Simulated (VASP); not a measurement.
## YNiC2: cell size against the level of theory

How close do the usual functionals, with and without dispersion, come to the cell of YNiC2? The levels: LDA, PBEsol, r2SCAN, r2SCAN + rVV10, optB86b-vdW, SCAN and HSE06. The start is a computed cell from the Materials Project.

Program: VASP 6.6.1. Level of theory: LDA, DFT+U (Ni d 4 eV), spin-polarised from a ferromagnetic start (one magnetic atom a cell); plane waves and PAW (Y_sv, Ni, C), in the first sound run; inputs show where later runs differ. Results are calculated unless marked as measured.

Experimental background.

For YNiC2, orthorhombic CeNiC2-type (arc-melted and annealed at 900 C), “Charge density wave and large non-saturating magnetoresistance in YNiC2 and LuNiC2” (2019, arxiv:1905.02919) gives, by powder XRD, LeBail refinement: lattice constant a (a, Amm2 setting) 3.5733 ± 0.0001 Å [measurement temperature not stated; if room temperature, sample is below its CDW …]; lattice constant b (b, Amm2 setting) 4.5082 ± 0.0001 Å [measurement temperature not stated; if room temperature, sample is below its CDW …]; lattice constant c (c, Amm2 setting) 6.0351 ± 0.0001 Å [measurement temperature not stated; if room temperature, sample is below its CDW …].

Most raw output is cut from this account.

### 1. The starting structure

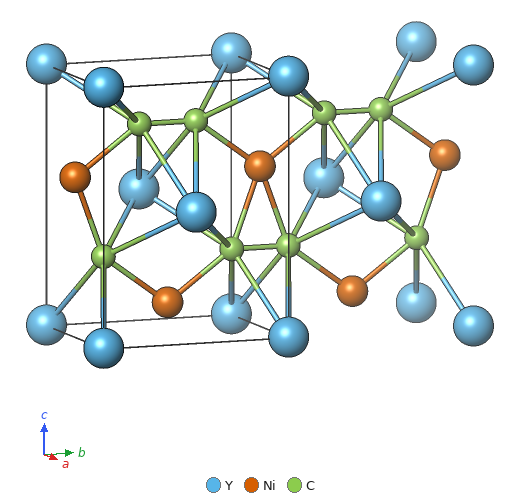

Start, viewed slightly off an axis; yttrium blue, nickel orange, carbon green. 1×2×1 cells are drawn. This picture shows the conventional cell, with its axes. Some periodic images of atoms are drawn too.

### 2. Magnetic order: ferromagnetic

The properties of a magnet depend on its order, so a few collinear patterns are compared first on the cell as listed, beginning with all moments parallel. LDA, the lowest rung, knows the local density alone. A Hubbard U penalises fractional filling of the localised shell, which semilocal functionals favour.

File INCAR:

```
SYSTEM = YNiC2
PREC = Accurate
ENCUT = 520
EDIFF = 1E-06
NELM = 100
ISMEAR = -1
SIGMA = 0.05
LREAL = .FALSE.
ALGO = Normal
GGA = CA
NBANDS = 23
ISPIN = 2
MAGMOM = 0 1 0 0
LDAU = .TRUE.
LDAUTYPE = 2
LDAUL = -1 2 -1
LDAUU = 0 4 0
LDAUJ = 0 0 0
LDAUPRINT = 1
LASPH = .TRUE.
LMAXMIX = 4
LORBIT = 11
LWAVE = .FALSE.
LCHARG = .FALSE.
KPAR = 8
ISIF = 2
```

File POSCAR:

```
YNiC2
1.0
    3.6105177600      0.0000000000      0.0000000000
    0.0000000000      2.2427958100      2.9912346600
    0.0000000000     -2.2427958100      2.9912346600
Y Ni C
1 1 2
Direct
    0.0000000000      0.0031364700      0.0031364700
    0.5000000000      0.6134320900      0.6134320900
    0.5000000000      0.4558403800      0.1505910600
    0.5000000000      0.1505910600      0.4558403800
```

File KPOINTS:

```
Automatic mesh
0
Gamma
6 6 6
0 0 0
```

The projector-augmented-wave data sets are Y_sv, Ni and C (PBE family, release 64).

Command:

```
mpirun -np 8 vasp_std
```

It took 23 s on 8 MPI ranks of AMD EPYC 7R43, shared host; peak memory 1.8 GiB.

The k-mesh is coarse for a metal. A U on the itinerant d states of such a compound is hard to justify; it moves the bands at the Fermi level. The PAW data sets were made with PBE, though LDA sets exist; this is a small mismatch. At this level the cell is under a tension of 10.4 GPa, so at these settings it is away from equilibrium.

This step gave:

```yaml
scf_cycles: 16
electrons: 29
bands: 23
irreducible_k_points: 52
symmetry_operations: 4
free_energy_toten: -33.17 eV
energy_at_zero_smearing: -33.16 eV
fermi_energy: 6.449 eV
pressure: -10.41 GPa
metallic: yes
```

The spin moment in the PAW sphere vanishes on all atoms.

Force by atom:

```
atom  x (eV/Å)  y (eV/Å)  z (eV/Å)   size
  Y1     0.000     0.000    -0.004  0.004
 Ni2     0.000     0.000    -0.147  0.147
  C3     0.000    -0.122     0.075  0.143
  C4     0.000     0.122     0.075  0.143
```

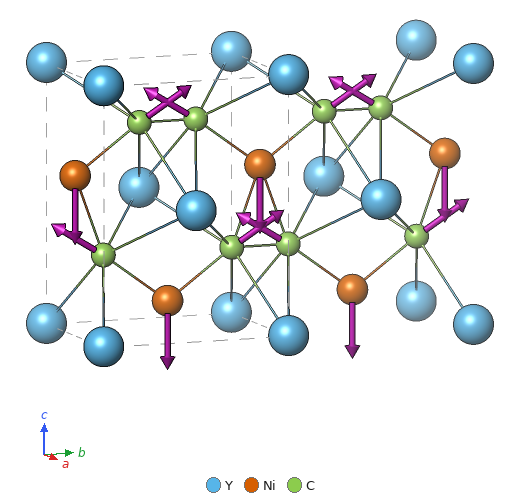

Force as arrows, the longest 0.147 eV/Å. 1×2×1 conventional cells are drawn. Some periodic images of atoms are drawn too.

The moments fall under 0.1 μB, and the mesh shows no gap.

### 3. Magnetic order: antiferromagnetic, q = (0, 0, 1/2)

This step: LDA, DFT+U (Ni d 4 eV), spin-polarised from an antiferromagnetic start; plane waves and PAW (Y_sv, Ni, C) (VASP 6.6.1).

System of this step: YNiC2. It takes space group Amm2 (No. 38, orthorhombic). The conventional cell has a = 3.611 Å, b = 4.486 Å, c = 5.982 Å, α = 90.00°, β = 90.00°, γ = 90.00°. Y has 8 C at 2.64 to 2.67 Å and 6 Ni at 2.95 Å nearest. Nearest to Ni lie 4 C at 1.93 to 1.98 Å and 6 Y at 2.95 Å. C has 1 C at 1.37 Å and 2 Ni at 1.93 to 1.98 Å and 4 Y at 2.64 to 2.67 Å nearest. C has 1 C at 1.37 Å and 2 Ni at 1.93 to 1.98 Å and 4 Y at 2.64 to 2.67 Å nearest. Farther neighbours are not listed.

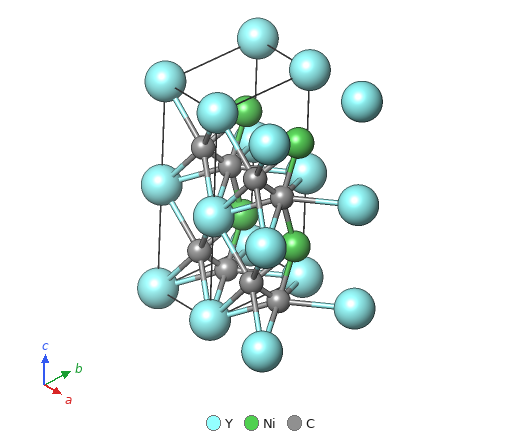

The cell of this step (yttrium teal, nickel green, carbon grey). Bonds to atoms that aren't drawn are left out. 2×1×1 cells are drawn. Some periodic images of atoms are drawn too.

Next, a pattern with opposite moments, which needs a doubled cell; q is given in the reciprocal vectors of the primitive cell.

Edit INCAR of step 2 so:

```diff
@@ -10,5 +10,5 @@
 GGA = CA
-NBANDS = 23
+NBANDS = 41
 ISPIN = 2
-MAGMOM = 0 1 0 0
+MAGMOM = 0 0 1 -1 0 0 0 0
 LDAU = .TRUE.
```

File POSCAR:

```
YNiC2
1.0
    3.6105177600      0.0000000000      0.0000000000
    0.0000000000      2.2427958100      2.9912346600
    0.0000000000     -4.4855916200      5.9824693200
Y Ni C
2 2 4
Direct
    0.0000000000      0.0031364700      0.0015682350
    0.0000000000      0.0031364700      0.5015682350
    0.5000000000      0.6134320900      0.3067160450
    0.5000000000      0.6134320900      0.8067160450
    0.5000000000      0.4558403800      0.0752955300
    0.5000000000      0.4558403800      0.5752955300
    0.5000000000      0.1505910600      0.2279201900
    0.5000000000      0.1505910600      0.7279201900
```

File KPOINTS:

```
Automatic mesh
0
Gamma
6 6 3
0 0 0
```

Command:

```
mpirun -np 8 vasp_std
```

Elapsed: 57 s, on 8 MPI ranks; peak memory 2.9 GiB; 7.4 min of CPU time.

At this level the cell is under a tension of 10.5 GPa, so at these settings it is away from equilibrium.

This step gave:

```yaml
scf_cycles: 18
electrons: 58
bands: 41
irreducible_k_points: 40
symmetry_operations: 2
free_energy_toten: -66.3343 eV
energy_at_zero_smearing: -66.3231 eV
pressure: -10.48 GPa
```

The spin moment in the PAW sphere vanishes on all atoms.

Force by atom:

| atom | x (eV/Å) | y (eV/Å) | z (eV/Å) | size |
| --- | --- | --- | --- | --- |
| Y1 | 0.000 | 0.000 | -0.004 | 0.004 |
| Y2 | 0.000 | 0.000 | -0.004 | 0.004 |
| Ni3 | 0.000 | 0.000 | -0.147 | 0.147 |
| Ni4 | 0.000 | 0.000 | -0.147 | 0.147 |
| C5 | 0.000 | -0.122 | 0.075 | 0.143 |
| C6 | 0.000 | -0.122 | 0.075 | 0.143 |
| C7 | 0.000 | 0.122 | 0.075 | 0.143 |
| C8 | 0.000 | 0.122 | 0.075 | 0.143 |

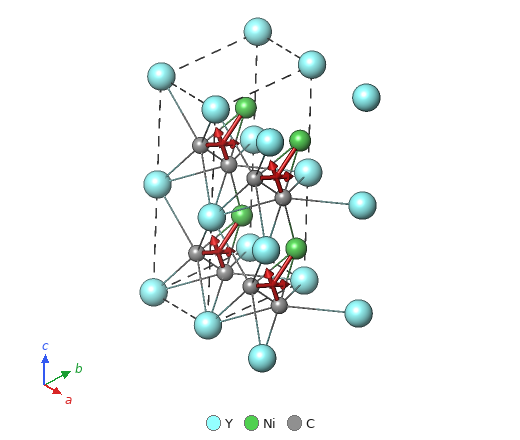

Force as arrows, the longest 0.147 eV/Å. Bonds to atoms that aren't drawn are left out. 2×1×1 cells are drawn. Some periodic images of atoms are drawn too.

The energy lies -0.0 meV an atom from the first pattern, a difference of sampling, since both runs hold the same state. The moments fall under 0.1 μB, and the mesh shows no gap.

### 4. Magnetic order: antiferromagnetic, q = (1/2, 1/2, 1/2)

INCAR is that of step 3.

File POSCAR:

```
YNiC2
1.0
    7.2210355200      0.0000000000      0.0000000000
    3.6105177600      2.2427958100      2.9912346600
    3.6105177600     -2.2427958100      2.9912346600
Y Ni C
2 2 4
Direct
    0.9968635300      0.0031364700      0.0031364700
    0.4968635300      0.0031364700      0.0031364700
    0.6365679100      0.6134320900      0.6134320900
    0.1365679100      0.6134320900      0.6134320900
    0.9467842800      0.4558403800      0.1505910600
    0.4467842800      0.4558403800      0.1505910600
    0.9467842800      0.1505910600      0.4558403800
    0.4467842800      0.1505910600      0.4558403800
```

File KPOINTS:

```
Automatic mesh
0
Gamma
6 6 6
0 0 0
```

Command:

```
mpirun -np 8 vasp_std
```

Run time: 1.7 min. Hardware: 8 MPI ranks; peak memory 3.5 GiB.

This step gave:

```
irreducible k-points    : 46
symmetry operations     : 4
free energy (TOTEN)     : -66.3416 eV
energy at zero smearing : -66.3328 eV
Fermi energy            : 6.430 eV
pressure                : -10.37 GPa
```

Force by atom:

| atom | x (eV/Å) | y (eV/Å) | z (eV/Å) | size |
| --- | --- | --- | --- | --- |
| Y1 | 0.000 | 0.000 | -0.003 | 0.003 |
| Y2 | 0.000 | 0.000 | -0.003 | 0.003 |
| Ni3 | 0.000 | 0.000 | -0.117 | 0.117 |
| Ni4 | 0.000 | 0.000 | -0.117 | 0.117 |
| C5 | 0.000 | -0.110 | 0.060 | 0.125 |
| C6 | 0.000 | -0.110 | 0.060 | 0.125 |
| C7 | 0.000 | 0.110 | 0.060 | 0.125 |
| C8 | 0.000 | 0.110 | 0.060 | 0.125 |

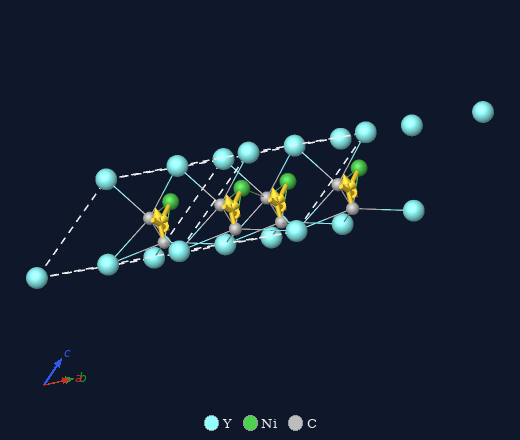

Force as arrows, the longest 0.125 eV/Å. Bonds to atoms that aren't drawn are left out. 1×2×1 cells are drawn. Some periodic images of atoms are drawn too.

The energy lies -1.2 meV an atom from the first pattern, a difference of sampling, since both runs hold the same state. The moments fall under 0.1 μB, and the mesh shows no gap.

### 5. Magnetic order: antiferromagnetic, q = (1/2, 1/2, 0)

INCAR is that of step 4.

File POSCAR:

```
YNiC2
1.0
    7.2210355200      0.0000000000      0.0000000000
    3.6105177600      2.2427958100      2.9912346600
    0.0000000000     -2.2427958100      2.9912346600
Y Ni C
2 2 4
Direct
    0.9984317650      0.0031364700      0.0031364700
    0.4984317650      0.0031364700      0.0031364700
    0.9432839550      0.6134320900      0.6134320900
    0.4432839550      0.6134320900      0.6134320900
    0.0220798100      0.4558403800      0.1505910600
    0.5220798100      0.4558403800      0.1505910600
    0.1747044700      0.1505910600      0.4558403800
    0.6747044700      0.1505910600      0.4558403800
```

KPOINTS is that of step 4.

Command:

```
mpirun -np 8 vasp_std
```

The job ended after 1.9 min (8 MPI ranks; peak memory 4 GiB).

Numbers from this step:

```yaml
irreducible_k_points: 68
symmetry_operations: 2
free_energy_toten: -66.3356 eV
energy_at_zero_smearing: -66.3258 eV
pressure: -10.41 GPa
```

Force by atom:

```csv
atom,x (eV/Å),y (eV/Å),z (eV/Å),size
Y1,0.000,0.002,0.003,0.004
Y2,0.000,0.002,0.003,0.004
Ni3,0.000,0.005,-0.124,0.124
Ni4,0.000,0.005,-0.124,0.124
C5,0.000,-0.126,0.059,0.140
C6,0.000,-0.126,0.059,0.140
C7,0.000,0.120,0.061,0.134
C8,0.000,0.120,0.061,0.134
```

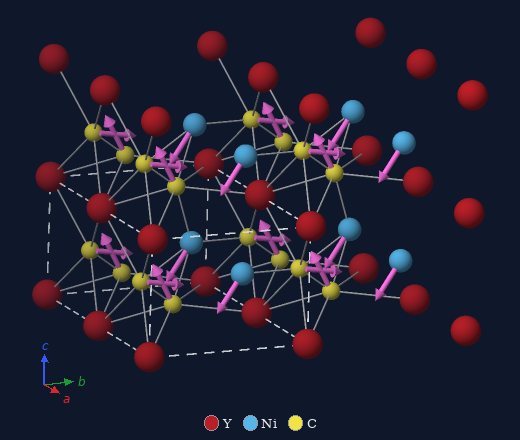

Force as arrows, the longest 0.140 eV/Å. Bonds to atoms that aren't drawn are left out. 1×2×2 cells are drawn. Some periodic images of atoms are drawn too.

The energy lies -0.3 meV an atom from the first pattern, a difference of sampling, since both runs hold the same state. The moments fall under 0.1 μB, and the mesh shows no gap.

### 6. The orders side by side

This step: collinear orders at LDA, DFT+U (Ni d 4 eV); plane waves and PAW (VASP 6.6.1).

No new run; the numbers come from the runs before.

Patterns, by row:

```csv
start,atoms,energy less that of the first (meV/atom),largest site moment (μB),end state
ferromagnetic,4,0,0,non-magnetic
"antiferromagnetic, q = (0, 0, 1/2)",8,0,0,non-magnetic
"antiferromagnetic, q = (1/2, 1/2, 1/2)",8,-1.2,0,non-magnetic
"antiferromagnetic, q = (1/2, 1/2, 0)",8,-0.3,0,non-magnetic
```

All patterns lost their moments. Runs that ended non-magnetic differ by up to 1.2 meV an atom among themselves, which is the error from the unlike meshes of the cells. The session goes on with moments started at or near zero.

### 7. Relaxation with LDA

This step: LDA, zero-moment start; plane waves and PAW (Y_sv, Ni, C) (VASP 6.6.1).

System of this step: YNiC2. The structure is orthorhombic, space group Amm2 (No. 38). Conventional cell: a = 3.611 Å, b = 4.486 Å, c = 5.982 Å, α = 90.00°, β = 90.00°, γ = 90.00°. Nearest to Y lie 8 C at 2.64 to 2.67 Å and 6 Ni at 2.95 Å. Nearest to Ni lie 4 C at 1.93 to 1.98 Å and 6 Y at 2.95 Å. Nearest to C lie 1 C at 1.37 Å and 2 Ni at 1.93 to 1.98 Å and 4 Y at 2.64 to 2.67 Å. Farther neighbours are not listed.

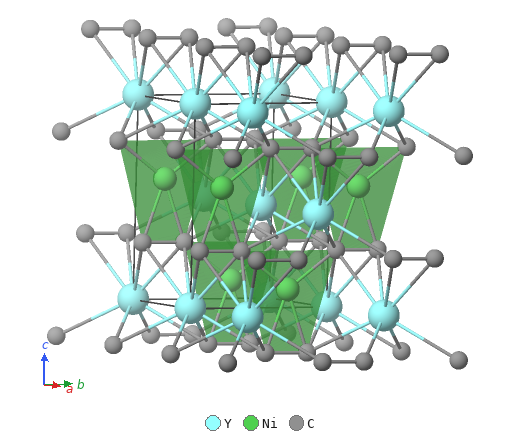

The cell of this step (yttrium teal, nickel green, carbon grey). 2×1×1 conventional cells are drawn. Some periodic images of atoms are drawn too.

The start need not lie at this functional's minimum. ISIF = 3 frees volume, shape and positions, and EDIFFG sets the threshold on forces and stress at which the search stops.

File INCAR:

```
SYSTEM = YNiC2
PREC = Accurate
ENCUT = 560
EDIFF = 1E-06
NELM = 100
ISMEAR = -1
SIGMA = 0.05
LREAL = .FALSE.
ALGO = Normal
GGA = CA
NBANDS = 22
ISPIN = 2
MAGMOM = 0 -0 0 0
LASPH = .TRUE.
LMAXMIX = 4
LORBIT = 11
LWAVE = .FALSE.
LCHARG = .FALSE.
KPAR = 8
IBRION = 2
NSW = 60
ISIF = 3
EDIFFG = -0.01
```

File POSCAR:

```
YNiC2
1.0
    3.6105177600      0.0000000000      0.0000000000
    0.0000000000      2.2427958100      2.9912346600
    0.0000000000     -2.2427958100      2.9912346600
Y Ni C
1 1 2
Direct
    0.0000000000      0.0031364700      0.0031364700
    0.5000000000      0.6134320900      0.6134320900
    0.5000000000      0.4558403800      0.1505910600
    0.5000000000      0.1505910600      0.4558403800
```

KPOINTS is that of step 5.

Command:

```
mpirun -np 8 vasp_std
```

The job ended after 2.4 min (8 MPI ranks; peak memory 2 GiB).

This run allows spin, but its moments start at zero, where symmetry between the spins tends to hold them, although Ni can carry a moment. Its electron count is odd, so without a moment it is a metal by construction. The run keeps the 4 symmetry operations of its start, so it cannot find a distortion of lower symmetry.

The steps of the relaxation:

```
step  energy less that of the first step (eV)  largest force (eV/Å)  pressure (GPa)  volume (Å³)
   1                                   0.0000                0.0888           -7.60        48.44
   2                                   0.0218                1.4689           10.53        44.53
   3                                  -0.0461                0.5973           -0.17        46.61
   4                                  -0.0204                1.5141            0.96        45.63
   5                                  -0.0533                0.1336            0.02        46.30
   6                                  -0.0562                0.0515            0.04        46.21
   7                                  -0.0564                0.0591           -0.05        46.18
   8                                  -0.0564                0.0660            0.00        46.17
   9                                  -0.0566                0.0422            0.05        46.17
  10                                  -0.0567                0.0295            0.03        46.17
  11                                  -0.0566                0.0672           -0.09        46.18
  12                                  -0.0567                0.0107           -0.06        46.17
  13                                  -0.0567                0.0109           -0.01        46.17
  14                                  -0.0567                0.0106            0.02        46.17
  15                                  -0.0567                0.0104            0.00        46.17
  16                                  -0.0567                0.0064           -0.02        46.17
```

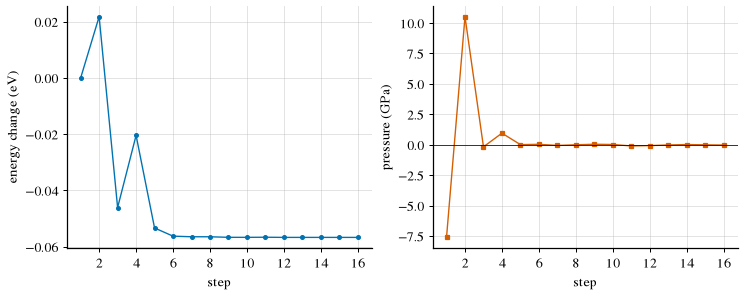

Energy and pressure along the relaxation.

```csv
"conventional cell, symmetrised",before,after,change
a (Å),3.611,3.520,-2.5 %
b (Å),4.486,4.455,-0.7 %
c (Å),5.982,5.888,-1.6 %
volume (Å³/atom),12.11,11.54,-4.7 %
```

The relaxed structure:

```xyz
4
Lattice="3.5199 0.0000 0.0000 0.0000 2.2277 2.9441 0.0000 -2.2277 2.9441" Properties=species:S:1:pos:R:3 pbc="T T T"
Y     0.0000    0.0000    0.0177
Ni    1.7599    0.0000    3.6145
C     1.7599    0.6829    1.7845
C     1.7599   -0.6829    1.7845
```

This step gave:

```yaml
electrons: 29
bands: 22
irreducible_k_points: 52
symmetry_operations: 4
free_energy_toten: -35.59 eV
energy_at_zero_smearing: -35.58 eV
fermi_energy: 7.053 eV
pressure: -0.01822 GPa
scf_cycles_over_all_ionic_steps: 111
```

It ends with a largest force of 0.006 eV/Å and a pressure of -0.02 GPa. The conventional cell has a = 3.520, b = 4.455 and c = 5.888 Å.

### 8. Relaxation with PBEsol

This step: PBEsol, zero-moment start; plane waves and PAW (Y_sv, Ni, C) (VASP 6.6.1).

PBEsol restores the gradient expansion of exchange and is tuned for the cells of solids.

Edit INCAR of step 7 so:

```diff
@@ -9,3 +9,3 @@
 ALGO = Normal
-GGA = CA
+GGA = PS
 NBANDS = 22
```

POSCAR is that of step 7.

KPOINTS is that of step 7.

Command:

```
mpirun -np 8 vasp_std
```

It took 3.4 min on 8 MPI ranks; peak memory 2.1 GiB; 27 min of CPU time.

The PAW data sets were made with PBE, which is usual practice but a small mismatch for other functionals.

The steps of the relaxation:

| step | energy less that of the first step (eV) | largest force (eV/Å) | pressure (GPa) | volume (Å³) |
| --- | --- | --- | --- | --- |
| 1 | 0.0000 | 0.1954 | -2.83 | 48.44 |
| 2 | -0.0124 | 0.3445 | 1.11 | 46.96 |
| 3 | -0.0145 | 0.2119 | -0.05 | 47.31 |
| 4 | -0.0146 | 0.1874 | -0.15 | 47.38 |
| 5 | -0.0148 | 0.3661 | 1.28 | 47.05 |
| 6 | -0.0160 | 0.1056 | 0.53 | 47.20 |
| 7 | -0.0170 | 0.0352 | -0.07 | 47.20 |
| 8 | -0.0171 | 0.0322 | 0.01 | 47.20 |
| 9 | -0.0172 | 0.0318 | -0.11 | 47.20 |
| 10 | -0.0169 | 0.0548 | 0.22 | 47.20 |
| 11 | -0.0171 | 0.0322 | 0.10 | 47.20 |
| 12 | -0.0172 | 0.0239 | -0.03 | 47.24 |
| 13 | -0.0172 | 0.0185 | -0.09 | 47.23 |
| 14 | -0.0172 | 0.0296 | 0.02 | 47.22 |
| 15 | -0.0172 | 0.0077 | -0.01 | 47.22 |

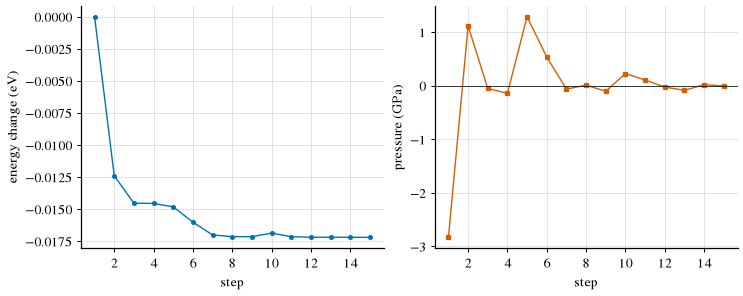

Energy and pressure along the relaxation.

| conventional cell, symmetrised | before | after | change |
| --- | --- | --- | --- |
| a (Å) | 3.611 | 3.550 | -1.7 % |
| b (Å) | 4.486 | 4.484 | -0.0 % |
| c (Å) | 5.982 | 5.933 | -0.8 % |
| volume (Å³/atom) | 12.11 | 11.81 | -2.5 % |

Final coordinates:

```cif
data_structure
_symmetry_space_group_name_H-M 'P 1'
_symmetry_Int_Tables_number 1
_cell_length_a 3.5499
_cell_length_b 3.7186
_cell_length_c 3.7186
_cell_angle_alpha 74.159
_cell_angle_beta 90.000
_cell_angle_gamma 90.000
_cell_volume 47.22
loop_
_atom_site_label
_atom_site_type_symbol
_atom_site_fract_x
_atom_site_fract_y
_atom_site_fract_z
_atom_site_occupancy
Y1 Y 0.00000 0.00314 0.00314 1
Ni2 Ni 0.50000 0.61387 0.61387 1
C3 C 0.50000 0.45620 0.14979 1
C4 C 0.50000 0.14979 0.45620 1
```

Numbers from this step:

```yaml
free_energy_toten: -33.87 eV
energy_at_zero_smearing: -33.86 eV
fermi_energy: 7.015 eV
pressure: -0.007742 GPa
scf_cycles_over_all_ionic_steps: 103
```

It ends at 11.81 Å³/atom, -2.5 % from the start, with -0.01 GPa left. The conventional cell has a = 3.550, b = 4.484 and c = 5.933 Å.

### 9. Relaxation with r2SCAN

This step: r2SCAN, zero-moment start; plane waves and PAW (Y_sv, Ni, C) (VASP 6.6.1).

r2SCAN adds the kinetic-energy density, costs more than a GGA and is run with LASPH.

Edit INCAR of step 8 so:

```diff
@@ -9,3 +9,4 @@
 ALGO = Normal
-GGA = PS
+METAGGA = R2SCAN
+LASPH = .TRUE.
 NBANDS = 22
@@ -13,3 +14,2 @@
 MAGMOM = 0 -0 0 0
-LASPH = .TRUE.
 LMAXMIX = 4
```

POSCAR is that of step 8.

KPOINTS is that of step 8.

Command:

```
mpirun -np 8 vasp_std
```

Wall time 4.6 min (8 MPI ranks); peak memory 2.2 GiB; 36 min of CPU time.

The steps of the relaxation:

```
step  energy less that of the first step (eV)  largest force (eV/Å)  pressure (GPa)  volume (Å³)
   1                                   0.0000                0.0682            0.12        48.44
   2                                   0.0001                0.1627            0.11        48.51
   3                                  -0.0002                0.0286           -0.05        48.47
   4                                  -0.0003                0.0237           -0.16        48.47
   5                                  -0.0003                0.0136           -0.15        48.47
   6                                  -0.0003                0.0332            0.13        48.40
   7                                  -0.0003                0.0093            0.07        48.44
```

| conventional cell, symmetrised | before | after | change |
| --- | --- | --- | --- |
| a (Å) | 3.611 | 3.603 | -0.2 % |
| b (Å) | 4.486 | 4.492 | +0.1 % |
| c (Å) | 5.982 | 5.986 | +0.1 % |
| volume (Å³/atom) | 12.11 | 12.11 | -0.0 % |

The relaxed structure:

```xyz
4
Lattice="3.6027 0.0000 0.0000 0.0000 2.2459 2.9932 0.0000 -2.2459 2.9932" Properties=species:S:1:pos:R:3 pbc="T T T"
Y     0.0000    0.0000    0.0189
Ni    1.8013    0.0000    3.6716
C     1.8013    0.6840    1.8154
C     1.8013   -0.6840    1.8154
```

It ends at 12.11 Å³/atom, under 0.05 % from the start, with 0.07 GPa left. The conventional cell has a = 3.603, b = 4.492 and c = 5.986 Å.

(Continued in part 2 of 2.)

[Lines on the potential files, build, host, timing and source positions are cut from VASP's logs without a mark.]

[Logs are printed without paths, hosts, clocks, repeated set-up lines and the standing remarks that a program may print on its own settings, such as how far it seeks lower states.]

[Hosts, paths, dates, database ids (printed as entryN), source tags and the programs' standing remarks are cut or masked in the printed files.]

[A measured line is paired with the nearest computed mode of its activity, which favours agreement.]

[In band tables of VASP the shares of atoms and orbitals are scaled to a sum of 1 inside the atoms' spheres.]
